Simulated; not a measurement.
Single-point calculation of C6H12

- system: C6H12 (C6H12 ring rod)
- method: RKS r2SCANh-d3bj/def2-SVPD

The geometry comes from this level: PBE0-D4/def2-SVP. Figures and captions count atoms from 1; the log counts them from 0 in places.

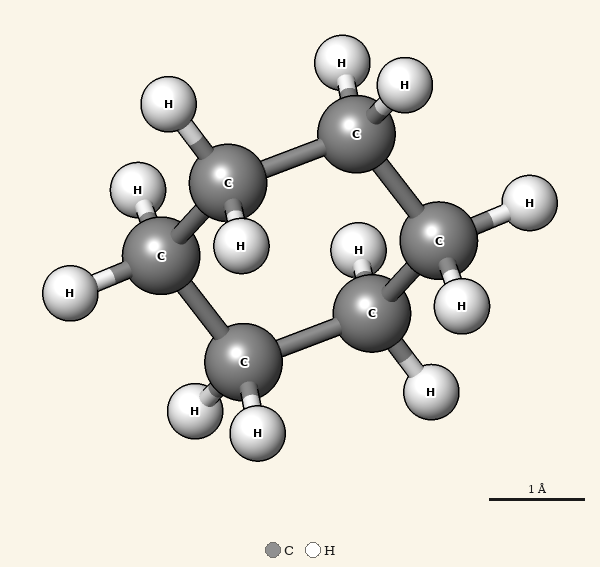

**Figure 1.** The structure (ball-and-stick view, seen at a tilt). Bond lengths as drawn: C–C 1.53 Å and C–H 1.10 to 1.11 Å.

Input:
```yaml
crystal:
  periodic: [false, false, false]
  atoms:
    - {symbol: C, position_ang: [-0.462949, -0.459714, 1.322032]}
    - {symbol: C, position_ang: [1.319578, -0.466251, -0.463242]}
    - {symbol: C, position_ang: [-0.461327, 1.320527, -0.465456]}
    - {symbol: C, position_ang: [-1.319620, 0.466206, 0.463156]}
    - {symbol: C, position_ang: [0.462907, 0.459749, -1.322038]}
    - {symbol: C, position_ang: [0.461381, -1.320491, 0.465545]}
    - {symbol: H, position_ang: [-1.101804, -1.095694, 1.956583]}
    - {symbol: H, position_ang: [0.148328, 0.150559, 2.012327]}
    - {symbol: H, position_ang: [1.950900, -1.106858, -1.100668]}
    - {symbol: H, position_ang: [2.012888, 0.143801, 0.144835]}
    - {symbol: H, position_ang: [-1.098978, 1.953281, -1.104427]}
    - {symbol: H, position_ang: [0.150256, 2.012460, 0.142662]}
    - {symbol: H, position_ang: [-2.012750, -0.143910, -0.145069]}
    - {symbol: H, position_ang: [-1.951121, 1.106726, 1.100493]}
    - {symbol: H, position_ang: [-0.148462, -0.150447, -2.012321]}
    - {symbol: H, position_ang: [1.101767, 1.095716, -1.956596]}
    - {symbol: H, position_ang: [-0.150124, -2.012617, -0.142424]}
    - {symbol: H, position_ang: [1.099130, -1.953042, 1.104617]}
basis:
  gaussian: {orbitals: def2-SVPD}
hamiltonian: {xc: {name: r2SCANh}, dispersion: d3bj}
scf: {lower_state_search: light}
output: {forces: true}
```

Hardware: 4 threads of Arm Neoverse V1, 23 GiB of memory available, shared host.

Run as:
```bash
dft run in.yaml --threads 4 --pin off --events-out ev --progress --plain --max-ram 4787MiB
```

The program's output:
```
Warning: the engine holds no damping parameters fitted to this dispersion correction and functional, so the run takes those fitted to r2scanh beside the three-body term, which d3bj leaves out (hamiltonian.dispersion, under Limitations)
Functional definition: r2SCANh
  name "r2SCANh"
  cite "Bursch, Neugebauer, Ehlert & Grimme, J. Chem. Phys. 156, 134105 (2022) doi:10.1063/5.0086040"
  cite "Furness, Kaplan, Ning, Perdew & Sun, J. Phys. Chem. Lett. 11, 8208 (2020) doi:10.1021/acs.jpclett.0c02405"
  cite "Furness, Kaplan, Ning, Perdew & Sun, J. Phys. Chem. Lett. 11, 9248 (2020) doi:10.1021/acs.jpclett.0c03077"
  parent r2scan
  parameter a = 0.1
  parameter k0 = 0.174
  parameter k1 = 0.065
  parameter a1 = 4.9479
  exchange = (1 - a)*r2scan_x(k0 = k0, k1 = k1, a1 = a1) + a*exact_x
  correlation = r2scan_c
1782 factors; their error is unknown
mean field evaluation 1: about -6398.7589 eV, gradient 6.6e1 eV
mean field evaluation 2: about -6387.8684 eV, gradient 9.4e1 eV
mean field evaluation 4: about -6409.9895 eV, gradient 1.3e0 eV
mean field evaluation 8: about -6409.8927 eV, gradient 4.0e-1 eV
mean field evaluation 16: about -6409.8930 eV, gradient 1.5e-5 eV
mean field -6409.89301451 eV, -235.5592235016 hartree, gradient 1.5e-5 eV, S^2 0.000000; 0 other end points of the search recorded, 0 dependent functions left out
the calculation of the forces begins
reference -6409.89302815 eV, -235.5592240031 hartree; 24, 24 occupied and 192, 192 virtual orbitals, 1782 factors
Total energy: -6410.01782904 eV, -235.5638103511 hartree
Atom 0 at    -0.462949    -0.459714     1.322032 Å, force     0.002482     0.002748     0.175774 eV/Å
Atom 1 at     1.319578    -0.466251    -0.463242 Å, force     0.175432     0.002044     0.002377 eV/Å
Atom 2 at    -0.461327     1.320527    -0.465456 Å, force     0.002627     0.175421     0.002232 eV/Å
Atom 3 at    -1.319620     0.466206     0.463156 Å, force    -0.175344    -0.002094    -0.002475 eV/Å
Atom 4 at     0.462907     0.459749    -1.322038 Å, force    -0.002615    -0.002772    -0.175663 eV/Å
Atom 5 at     0.461381    -1.320491     0.465545 Å, force    -0.002674    -0.175256    -0.002237 eV/Å
Atom 6 at    -1.101804    -1.095694     1.956583 Å, force     0.049166     0.048895    -0.062547 eV/Å
Atom 7 at     0.148328     0.150559     2.012327 Å, force    -0.036088    -0.036106    -0.060897 eV/Å
Atom 8 at     1.950900    -1.106858    -1.100668 Å, force    -0.062240     0.049307     0.049085 eV/Å
Atom 9 at     2.012888     0.143801     0.144835 Å, force    -0.061232    -0.035870    -0.035826 eV/Å
Atom 10 at    -1.098978     1.953281    -1.104427 Å, force     0.049090    -0.062471     0.049170 eV/Å
Atom 11 at     0.150256     2.012460     0.142662 Å, force    -0.036174    -0.061158    -0.035943 eV/Å
Atom 12 at    -2.012750    -0.143910    -0.145069 Å, force     0.061183     0.035992     0.035946 eV/Å
Atom 13 at    -1.951121     1.106726     1.100493 Å, force     0.062357    -0.049338    -0.049006 eV/Å
Atom 14 at    -0.148462    -0.150447    -2.012321 Å, force     0.036163     0.036090     0.060890 eV/Å
Atom 15 at     1.101767     1.095716    -1.956596 Å, force    -0.049116    -0.048942     0.062544 eV/Å
Atom 16 at    -0.150124    -2.012617    -0.142424 Å, force     0.036060     0.061184     0.035833 eV/Å
Atom 17 at     1.099130    -1.953042     1.104617 Å, force    -0.049076     0.062327    -0.049257 eV/Å
Dipole moment:     0.000003    -0.000003     0.000001 e Å
```

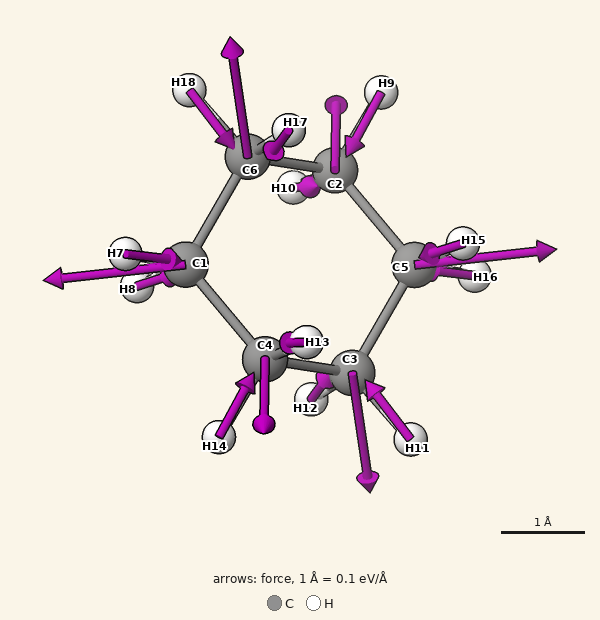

**Figure 2.** Forces on the atoms as pink arrows (ball-and-stick view, seen at a tilt; atoms are numbered from 1 in the order of the input). The largest act on all 6 C atoms (0.18 eV/Å); H7, H9, H11, H14, H16, H18 (0.09 eV/Å); H8, H10, H12, H13, H15, H17 (0.08 eV/Å). The geometry is not a stationary point of this energy.

Key numbers:

```csv
quantity,value
outcome,converged
total energy,−6410.0178 eV
mean-field energy,−6409.8930 eV
dispersion energy,−0.1248 eV
SCF solution under orbital rotations,stable
largest force (length of the vector),0.176 eV/Å
dipole moment,0.00 D
wall time,7.5 s (CPU time 28 s)
peak memory,0.71 GiB
```

Remarks:

The program warns: the dispersion correction has no parameters fitted for this combination and takes those fitted for R2SCANH with other terms.
